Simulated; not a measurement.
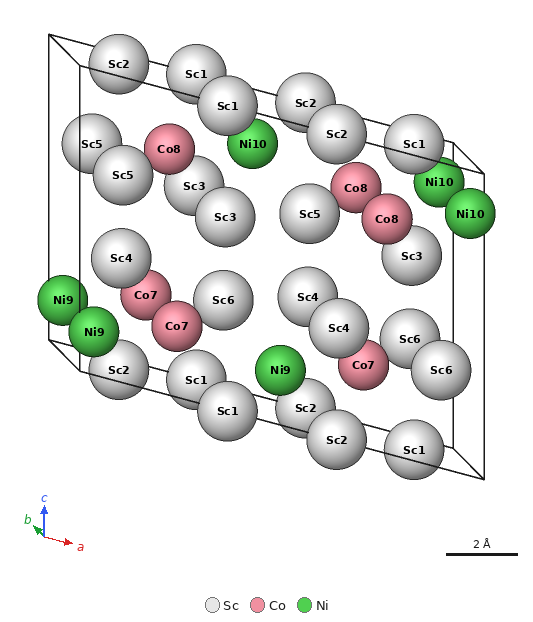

The input geometry (spheres-only view of the cell 2 times as large as that of the calculation, set on its symmetry axes, seen slightly off an axis; atoms are numbered from 1 in the order of the input). An atom can appear more than once, as a periodic image.

# Geometry relaxation, with input and output: Sc₃CoNi (part 1 of 3)

Sc₃CoNi (10 atoms in the cell), computed with DFT PBE, scalar-relativistic, plane waves, PAW, no spin polarisation.

The structure derives from an entry of the Crystallography Open Database. It belongs to a series of runs on one base structure; here: Gd -> Sc on all its sites, cell and atoms relaxed. Figures and captions count atoms from 1; the log counts them from 0 in places.

### Log
```
Engine: dft, x86_64-unknown-linux-gnu
Pseudopotentials: kind: paw
Pseudopotential: Sc, paw, valence charge 11, recommended cutoff 420 eV (normal), Sc.paw
Pseudopotential: Co, paw, valence charge 17, recommended cutoff 420 eV (normal), Co.paw
Pseudopotential: Ni, paw, valence charge 18, recommended cutoff 420 eV (normal), Ni.paw
Functional definition: PBE
  parameter kappa = 0.804
  parameter beta = 0.06672455060314922
  exchange = pbe_x(kappa = kappa, mu = beta*pi^2/3)
  correlation = pbe_c(beta = beta)
Crystal: 10 atoms, lattice volume = 186.931 Å³
Basis set: ecut = 420 eV, 3639 PW (Γ), exchange–correlation on 90×90×128 points (8 copies of the dense FFT grid, shifted against one another)
Bands: 82, of which v1, the nominal top of the filled ones, is band 68 counted from 1 (67 counted from 0)
Symmetry: 4 space group operations
Space group: C2/m (ITA 12), of the structure as read, at distance tolerance 5.7e-5 Å
k-points: 117 of 400
Non-local potential: Sc, projectors of the file, l = 0: 3, l = 1: 2, l = 2: 3, l = 3: 1
Non-local potential: Co, projectors of the file, l = 0: 3, l = 1: 2, l = 2: 3, l = 3: 1
Non-local potential: Ni, projectors of the file, l = 0: 3, l = 1: 2, l = 2: 3, l = 3: 1
PAW form: soft (Blöchl's): semilocal exchange-correlation on the pseudo side does not see the compensation charge
PAW one-centre angular grid: Sc, 590 points (default); XC on 64 Gauss nodes
PAW one-centre angular grid: Co, 590 points (default); XC on 64 Gauss nodes
PAW one-centre angular grid: Ni, 590 points (default); XC on 64 Gauss nodes
Initial density: superposition of atomic densities (neutral atoms: chi_scale 0, normalization atom), corrected by the library's trained network
Initial wavefunctions: pseudopotential atomic-orbital guess
Functional: x = pbe(κ = 0.804, μ = 0.2195149727645171), c = pbe(β = 0.06672455060314922)
SCF iter   1: F=—  HF=-34749.881672 eV  |F-HF|=—  |Δ(HF+E_count)|=         —  Δρ=5.42e-3  dr2=6.55e-2  ethr=1.77e-3  ⟨swp⟩=5.6  Hψ=33515  notcnv=0
preconditioner: auto → Kerker (q_TF=auto, 2.587 Å⁻¹)  [metal: Δε(μ)=0.005 eV  Ē_g=3.090 eV  σ=0.050 eV  W_gap=0.06  n_scr=60 (ndim 8)  ℏωp=20.3 eV  f_vac=0.000  D(μ)=10.32/eV (n_scr^D=102)]
SCF iter   2: F=—  HF=-34749.879841 eV  |F-HF|=—  |Δ(HF+E_count)|=   1.83e-3  Δρ=2.44e-3  dr2=1.72e-2  ethr=4.82e-5  ⟨swp⟩=1.8  Hψ=13703  notcnv=0  defer=4
SCF iter   3: F=—  HF=-34749.877912 eV  |F-HF|=—  |Δ(HF+E_count)|=   1.93e-3  Δρ=1.44e-3  dr2=4.20e-3  ethr=1.27e-5  ⟨swp⟩=2.0  Hψ=11708  notcnv=0  defer=4
SCF iter   4: F=—  HF=-34749.877458 eV  |F-HF|=—  |Δ(HF+E_count)|=   4.54e-4  Δρ=3.86e-4  dr2=5.50e-4  ethr=3.09e-6  ⟨swp⟩=2.3  Hψ=12514  notcnv=0  defer=4
SCF iter   5: F=—  HF=-34749.877382 eV  |F-HF|=—  |Δ(HF+E_count)|=   7.61e-5  Δρ=2.47e-4  dr2=1.02e-4  ethr=4.05e-7  ⟨swp⟩=2.1  Hψ=11633  notcnv=0  defer=4
SCF iter   6: F=—  HF=-34749.877385 eV  |F-HF|=—  |Δ(HF+E_count)|=   3.10e-6  Δρ=7.56e-5  dr2=7.58e-6  ethr=7.53e-8  ⟨swp⟩=2.0  Hψ=11641  notcnv=0  defer=4
SCF iter   7: F=—  HF=-34749.877316 eV  |F-HF|=—  |Δ(HF+E_count)|=   6.93e-5  Δρ=2.25e-5  dr2=7.69e-7  ethr=5.58e-9  ⟨swp⟩=2.0  Hψ=12476  notcnv=0  defer=4
SCF iter   8: F=-34749.877315 eV  HF=-34749.877316 eV  |F-HF|=7.93e-8  |Δ(HF+E_count)|=   3.57e-8  Δρ=7.79e-6  dr2=8.14e-8  ethr=7.35e-11  ⟨swp⟩=8.1  Hψ=42339  notcnv=0
SCF 1 converged in 8 iterations: F = -34749.877315 eV  dr2 = 8.14e-8
  greatest PAW one-centre occupation: 1.000 electrons in one spin orbital (limit 2), on the Ni atom at site 9 (counted from 0), in its partial waves of l = 1
relax step   1: F+E_penalty+E_count = -34749.87731546 eV  Δ(F+E_penalty+E_count) = +0.000e0 eV  max|allowed force component| = 4.145e-1 eV/Å  Δτ_max = 0.0000 Å  P = -1.208 GPa  Ω = 186.931 Å³  (8 SCF iters, dr2 threshold 1.00e-7 eV, accepted)
Crystal: 10 atoms, lattice volume = 172.771 Å³
Basis set: ecut = 420 eV, 3385 PW (Γ), exchange–correlation on 90×90×128 points (8 copies of the dense FFT grid, shifted against one another)
Initial density: handed on by an earlier stage of this run
Initial wavefunctions: those handed on with the density
SCF iter   1: F=—  HF=-34750.634040 eV  |F-HF|=—  |Δ(HF+E_count)|=         —  Δρ=6.12e-2  dr2=1.64e1  ethr=3.10e-3  ⟨swp⟩=10.6  Hψ=47012  notcnv=0  defer=3
preconditioner: auto → Kerker (q_TF=auto, 2.622 Å⁻¹)  [metal: Δε(μ)=0.004 eV  Ē_g=3.001 eV  σ=0.050 eV  W_gap=0.05  n_scr=60 (ndim 8)  ℏωp=21.1 eV  f_vac=0.000  D(μ)=8.80/eV (n_scr^D=78)]
SCF iter   2: F=—  HF=-34750.034047 eV  |F-HF|=—  |Δ(HF+E_count)|=   6.00e-1  Δρ=2.57e-2  dr2=4.45e0  ethr=3.10e-3  ⟨swp⟩=2.1  Hψ=11995  notcnv=0  defer=704
SCF iter   3: F=—  HF=-34749.783722 eV  |F-HF|=—  |Δ(HF+E_count)|=   2.50e-1  Δρ=7.52e-3  dr2=1.44e-1  ethr=3.10e-3  ⟨swp⟩=2.0  Hψ=9830  notcnv=0  defer=704
SCF iter   4: F=—  HF=-34749.774838 eV  |F-HF|=—  |Δ(HF+E_count)|=   8.88e-3  Δρ=2.02e-3  dr2=6.79e-3  ethr=1.06e-4  ⟨swp⟩=2.3  Hψ=12511  notcnv=0  defer=677
SCF iter   5: F=—  HF=-34749.773763 eV  |F-HF|=—  |Δ(HF+E_count)|=   1.07e-3  Δρ=7.66e-4  dr2=1.30e-3  ethr=5.00e-6  ⟨swp⟩=2.0  Hψ=17087  notcnv=0  defer=672
SCF iter   6: F=—  HF=-34749.773650 eV  |F-HF|=—  |Δ(HF+E_count)|=   1.13e-4  Δρ=3.54e-4  dr2=1.97e-4  ethr=9.59e-7  ⟨swp⟩=2.0  Hψ=11296  notcnv=0  defer=672
SCF iter   7: F=—  HF=-34749.773586 eV  |F-HF|=—  |Δ(HF+E_count)|=   6.45e-5  Δρ=1.30e-4  dr2=2.21e-5  ethr=1.45e-7  ⟨swp⟩=2.0  Hψ=11705  notcnv=0  defer=672
SCF iter   8: F=—  HF=-34749.773585 eV  |F-HF|=—  |Δ(HF+E_count)|=   1.24e-6  Δρ=2.31e-5  dr2=1.21e-6  ethr=1.62e-8  ⟨swp⟩=2.4  Hψ=13426  notcnv=0  defer=672
SCF iter   9: F=-34749.773584 eV  HF=-34749.773584 eV  |F-HF|=9.24e-8  |Δ(HF+E_count)|=   1.83e-7  Δρ=7.67e-6  dr2=9.47e-8  ethr=7.35e-10  ⟨swp⟩=12.0  Hψ=48287  notcnv=0
SCF 2 converged in 9 iterations: F = -34749.773584 eV  dr2 = 9.47e-8
  greatest PAW one-centre occupation: 1.001 electrons in one spin orbital (limit 2), on the Ni atom at site 9 (counted from 0), in its partial waves of l = 1
relax step   2: F+E_penalty+E_count = -34749.77358431 eV  Δ(F+E_penalty+E_count) = +1.037e-1 eV  max|allowed force component| = 6.723e-1 eV/Å  Δτ_max = 0.1970 Å  P = +3.540 GPa  Ω = 172.771 Å³  energy of the carried Pulay correction = +3.975e-3 eV  (9 SCF iters, dr2 threshold 1.00e-6 eV, rejected (line search))
Crystal: 10 atoms, lattice volume = 181.720 Å³
Basis set: ecut = 420 eV, 3545 PW (Γ), exchange–correlation on 90×90×128 points (8 copies of the dense FFT grid, shifted against one another)
SCF iter   1: F=—  HF=-34750.412498 eV  |F-HF|=—  |Δ(HF+E_count)|=         —  Δρ=3.59e-2  dr2=8.06e0  ethr=3.10e-3  ⟨swp⟩=9.8  Hψ=37081  notcnv=0
preconditioner: auto → Kerker (q_TF=auto, 2.600 Å⁻¹)  [metal: Δε(μ)=0.002 eV  Ē_g=3.280 eV  σ=0.050 eV  W_gap=0.02  n_scr=60 (ndim 8)  ℏωp=20.6 eV  f_vac=0.000  D(μ)=11.00/eV (n_scr^D=110)]
SCF iter   2: F=—  HF=-34750.084436 eV  |F-HF|=—  |Δ(HF+E_count)|=   3.28e-1  Δρ=1.10e-2  dr2=1.62e0  ethr=3.10e-3  ⟨swp⟩=2.1  Hψ=11858  notcnv=0  defer=605
SCF iter   3: F=—  HF=-34749.983768 eV  |F-HF|=—  |Δ(HF+E_count)|=   1.01e-1  Δρ=3.15e-3  dr2=5.66e-2  ethr=1.19e-3  ⟨swp⟩=2.0  Hψ=9857  notcnv=0  defer=691
SCF iter   4: F=—  HF=-34749.980752 eV  |F-HF|=—  |Δ(HF+E_count)|=   3.02e-3  Δρ=2.21e-3  dr2=8.11e-3  ethr=4.16e-5  ⟨swp⟩=2.1  Hψ=15403  notcnv=0  defer=691
SCF iter   5: F=—  HF=-34749.979864 eV  |F-HF|=—  |Δ(HF+E_count)|=   8.88e-4  Δρ=8.11e-4  dr2=1.20e-3  ethr=5.96e-6  ⟨swp⟩=2.0  Hψ=13608  notcnv=0  defer=691
SCF iter   6: F=—  HF=-34749.979801 eV  |F-HF|=—  |Δ(HF+E_count)|=   6.29e-5  Δρ=3.12e-4  dr2=1.73e-4  ethr=8.84e-7  ⟨swp⟩=2.1  Hψ=11366  notcnv=0  defer=691
SCF iter   7: F=—  HF=-34749.979782 eV  |F-HF|=—  |Δ(HF+E_count)|=   1.96e-5  Δρ=1.36e-4  dr2=2.83e-5  ethr=1.28e-7  ⟨swp⟩=2.0  Hψ=10420  notcnv=0  defer=691
SCF iter   8: F=—  HF=-34749.979776 eV  |F-HF|=—  |Δ(HF+E_count)|=   5.24e-6  Δρ=3.50e-5  dr2=2.58e-6  ethr=2.08e-8  ⟨swp⟩=1.6  Hψ=9200  notcnv=0  defer=691
SCF iter   9: F=—  HF=-34749.979718 eV  |F-HF|=—  |Δ(HF+E_count)|=   5.83e-5  Δρ=6.18e-6  dr2=6.57e-8  ethr=1.90e-9  ⟨swp⟩=1.5  Hψ=9708  notcnv=0  defer=691
SCF iter  10: F=—  HF=-34749.979718 eV  |F-HF|=—  |Δ(HF+E_count)|=   2.17e-9  Δρ=3.27e-6  dr2=1.91e-8  ethr=4.83e-11  ⟨swp⟩=2.0  Hψ=16855  notcnv=0  defer=691
SCF iter  11: F=—  HF=-34749.979718 eV  |F-HF|=—  |Δ(HF+E_count)|=   1.06e-9  Δρ=9.45e-7  dr2=1.37e-9  ethr=1.40e-11  ⟨swp⟩=1.7  Hψ=9513  notcnv=0  defer=691
SCF iter  12: F=-34749.979718 eV  HF=-34749.979718 eV  |F-HF|=7.28e-11  |Δ(HF+E_count)|=  9.46e-11  Δρ=2.76e-7  dr2=1.13e-10  ethr=1.00e-12  ⟨swp⟩=10.8  Hψ=44121  notcnv=0
SCF 3 converged in 12 iterations: F = -34749.979718 eV  dr2 = 1.13e-10
relax step   3: F+E_penalty+E_count = -34749.97971821 eV  Δ(F+E_penalty+E_count) = -1.024e-1 eV  max|allowed force component| = 2.046e-1 eV/Å  Δτ_max = 0.0700 Å  P = +0.118 GPa  Ω = 181.720 Å³  energy of the carried Pulay correction = +1.427e-3 eV  (12 SCF iters, accepted)
Crystal: 10 atoms, lattice volume = 181.824 Å³
Basis set: ecut = 420 eV, 3541 PW (Γ), exchange–correlation on 90×90×128 points (8 copies of the dense FFT grid, shifted against one another)
iter 1 solved again at ethr=6.22e-5 eV; its pass at ethr=3.10e-3 eV (dr2=8.45e-2 eV) is discarded
SCF iter   1: F=—  HF=-34750.033626 eV  |F-HF|=—  |Δ(HF+E_count)|=         —  Δρ=7.49e-3  dr2=8.43e-2  ethr=6.22e-5  ⟨swp⟩=2.1  Hψ=62150  notcnv=0
preconditioner: auto → Kerker (q_TF=auto, 2.599 Å⁻¹)  [metal: Δε(μ)=0.001 eV  Ē_g=3.118 eV  σ=0.050 eV  W_gap=0.01  n_scr=60 (ndim 8)  ℏωp=20.6 eV  f_vac=0.000  D(μ)=10.13/eV (n_scr^D=108)]
SCF iter   2: F=—  HF=-34750.026513 eV  |F-HF|=—  |Δ(HF+E_count)|=   7.11e-3  Δρ=3.62e-3  dr2=2.52e-2  ethr=6.20e-5  ⟨swp⟩=1.0  Hψ=9597  notcnv=0
SCF iter   3: F=—  HF=-34750.023041 eV  |F-HF|=—  |Δ(HF+E_count)|=   3.47e-3  Δρ=8.22e-4  dr2=1.76e-3  ethr=1.85e-5  ⟨swp⟩=2.0  Hψ=13216  notcnv=0
SCF iter   4: F=—  HF=-34750.022822 eV  |F-HF|=—  |Δ(HF+E_count)|=   2.19e-4  Δρ=4.45e-4  dr2=3.24e-4  ethr=1.29e-6  ⟨swp⟩=2.0  Hψ=13667  notcnv=0
SCF iter   5: F=—  HF=-34750.022744 eV  |F-HF|=—  |Δ(HF+E_count)|=   7.81e-5  Δρ=9.85e-5  dr2=1.71e-5  ethr=2.38e-7  ⟨swp⟩=2.0  Hψ=12802  notcnv=0
SCF iter   6: F=—  HF=-34750.022744 eV  |F-HF|=—  |Δ(HF+E_count)|=   2.86e-7  Δρ=6.24e-5  dr2=6.64e-6  ethr=1.26e-8  ⟨swp⟩=2.1  Hψ=14737  notcnv=0
SCF iter   7: F=-34750.022744 eV  HF=-34750.022744 eV  |F-HF|=5.66e-7  |Δ(HF+E_count)|=   3.10e-7  Δρ=2.09e-5  dr2=6.54e-7  ethr=7.35e-10  ⟨swp⟩=6.5  Hψ=43583  notcnv=0
SCF 4 converged in 7 iterations: F = -34750.022744 eV  dr2 = 6.54e-7
relax step   4: F+E_penalty+E_count = -34750.02274358 eV  Δ(F+E_penalty+E_count) = -4.303e-2 eV  max|allowed force component| = 2.228e-1 eV/Å  Δτ_max = 0.0838 Å  P = -0.591 GPa  Ω = 181.824 Å³  energy of the carried Pulay correction = +1.398e-3 eV  (7 SCF iters, dr2 threshold 1.00e-6 eV, accepted)
Crystal: 10 atoms, lattice volume = 180.482 Å³
Basis set: ecut = 420 eV, 3523 PW (Γ), exchange–correlation on 90×90×128 points (8 copies of the dense FFT grid, shifted against one another)
iter 1 solved again at ethr=1.90e-4 eV; its pass at ethr=3.10e-3 eV (dr2=2.58e-1 eV) is discarded
SCF iter   1: F=—  HF=-34750.056897 eV  |F-HF|=—  |Δ(HF+E_count)|=         —  Δρ=7.44e-3  dr2=2.58e-1  ethr=1.90e-4  ⟨swp⟩=1.6  Hψ=52243  notcnv=0
preconditioner: auto → Kerker (q_TF=auto, 2.603 Å⁻¹)  [metal: Δε(μ)=0.003 eV  Ē_g=3.146 eV  σ=0.050 eV  W_gap=0.04  n_scr=60 (ndim 8)  ℏωp=20.7 eV  f_vac=0.000  D(μ)=9.65/eV (n_scr^D=98)]
SCF iter   2: F=—  HF=-34750.035679 eV  |F-HF|=—  |Δ(HF+E_count)|=   2.12e-2  Δρ=3.46e-3  dr2=7.15e-2  ethr=1.90e-4  ⟨swp⟩=2.5  Hψ=11240  notcnv=0  defer=1
SCF iter   3: F=—  HF=-34750.027296 eV  |F-HF|=—  |Δ(HF+E_count)|=   8.38e-3  Δρ=6.95e-4  dr2=1.86e-3  ethr=5.26e-5  ⟨swp⟩=2.2  Hψ=16872  notcnv=0  defer=2
SCF iter   4: F=—  HF=-34750.027058 eV  |F-HF|=—  |Δ(HF+E_count)|=   2.38e-4  Δρ=4.33e-4  dr2=3.75e-4  ethr=1.37e-6  ⟨swp⟩=2.0  Hψ=14176  notcnv=0  defer=2
SCF iter   5: F=—  HF=-34750.026975 eV  |F-HF|=—  |Δ(HF+E_count)|=   8.26e-5  Δρ=1.44e-4  dr2=2.99e-5  ethr=2.76e-7  ⟨swp⟩=2.0  Hψ=11642  notcnv=0  defer=2
SCF iter   6: F=—  HF=-34750.026972 eV  |F-HF|=—  |Δ(HF+E_count)|=   3.21e-6  Δρ=6.21e-5  dr2=5.72e-6  ethr=2.20e-8  ⟨swp⟩=2.0  Hψ=15720  notcnv=0  defer=2
SCF iter   7: F=-34750.026971 eV  HF=-34750.026972 eV  |F-HF|=9.37e-7  |Δ(HF+E_count)|=   4.72e-7  Δρ=2.53e-5  dr2=9.35e-7  ethr=7.35e-10  ⟨swp⟩=6.4  Hψ=50439  notcnv=0
SCF 5 converged in 7 iterations: F = -34750.026971 eV  dr2 = 9.35e-7
relax step   5: F+E_penalty+E_count = -34750.02697079 eV  Δ(F+E_penalty+E_count) = -4.227e-3 eV  max|allowed force component| = 1.629e-1 eV/Å  Δτ_max = 0.0526 Å  P = +0.104 GPa  Ω = 180.482 Å³  energy of the carried Pulay correction = +1.772e-3 eV  (7 SCF iters, dr2 threshold 1.00e-6 eV, accepted)
Crystal: 10 atoms, lattice volume = 180.538 Å³
Basis set: ecut = 420 eV, 3533 PW (Γ), exchange–correlation on 90×90×128 points (8 copies of the dense FFT grid, shifted against one another)
iter 1 solved again at ethr=2.33e-5 eV; its pass at ethr=3.10e-3 eV (dr2=3.17e-2 eV) is discarded
SCF iter   1: F=—  HF=-34750.045203 eV  |F-HF|=—  |Δ(HF+E_count)|=         —  Δρ=2.65e-3  dr2=3.18e-2  ethr=2.33e-5  ⟨swp⟩=2.0  Hψ=48432  notcnv=0
preconditioner: auto → Kerker (q_TF=auto, 2.602 Å⁻¹)  [metal: Δε(μ)=0.000 eV  Ē_g=3.134 eV  σ=0.050 eV  W_gap=0.00  n_scr=60 (ndim 8)  ℏωp=20.7 eV  f_vac=0.000  D(μ)=9.61/eV (n_scr^D=96)]
SCF iter   2: F=—  HF=-34750.042176 eV  |F-HF|=—  |Δ(HF+E_count)|=   3.03e-3  Δρ=1.33e-3  dr2=8.52e-3  ethr=2.33e-5  ⟨swp⟩=1.0  Hψ=9595  notcnv=0
SCF iter   3: F=—  HF=-34750.041040 eV  |F-HF|=—  |Δ(HF+E_count)|=   1.14e-3  Δρ=2.29e-4  dr2=1.79e-4  ethr=6.27e-6  ⟨swp⟩=2.0  Hψ=13057  notcnv=0
SCF iter   4: F=—  HF=-34750.040960 eV  |F-HF|=—  |Δ(HF+E_count)|=   7.96e-5  Δρ=1.40e-4  dr2=2.78e-5  ethr=1.32e-7  ⟨swp⟩=2.0  Hψ=14080  notcnv=0
SCF iter   5: F=—  HF=-34750.040957 eV  |F-HF|=—  |Δ(HF+E_count)|=   3.36e-6  Δρ=5.00e-5  dr2=4.19e-6  ethr=2.05e-8  ⟨swp⟩=2.0  Hψ=16617  notcnv=0
SCF iter   6: F=-34750.040956 eV  HF=-34750.040956 eV  |F-HF|=9.28e-8  |Δ(HF+E_count)|=   3.97e-7  Δρ=8.74e-6  dr2=1.83e-7  ethr=7.35e-10  ⟨swp⟩=8.3  Hψ=48438  notcnv=0
SCF 6 converged in 6 iterations: F = -34750.040956 eV  dr2 = 1.83e-7
relax step   6: F+E_penalty+E_count = -34750.04095619 eV  Δ(F+E_penalty+E_count) = -1.399e-2 eV  max|allowed force component| = 3.540e-2 eV/Å  Δτ_max = 0.0369 Å  P = +0.059 GPa  Ω = 180.538 Å³  energy of the carried Pulay correction = +1.757e-3 eV  (6 SCF iters, dr2 threshold 1.00e-6 eV, accepted)
Crystal: 10 atoms, lattice volume = 180.520 Å³
Basis set: ecut = 420 eV, 3527 PW (Γ), exchange–correlation on 90×90×128 points (8 copies of the dense FFT grid, shifted against one another)
iter 1 solved again at ethr=5.96e-6 eV; its pass at ethr=3.10e-3 eV (dr2=8.10e-3 eV) is discarded
```

The PBE cell relaxation behind this (10 atoms in its input) took 76 s (wall time) on 8 threads of Intel Xeon 6975P-C (Granite Rapids), with a peak memory of 2 GiB. Launch command: `dft run input.yaml --threads 8 --pin off --max-ram 14336MiB --backend cpu --events-out ev --progress --plain --runs-dir out`. The host was shared with other jobs. The program was a development build.
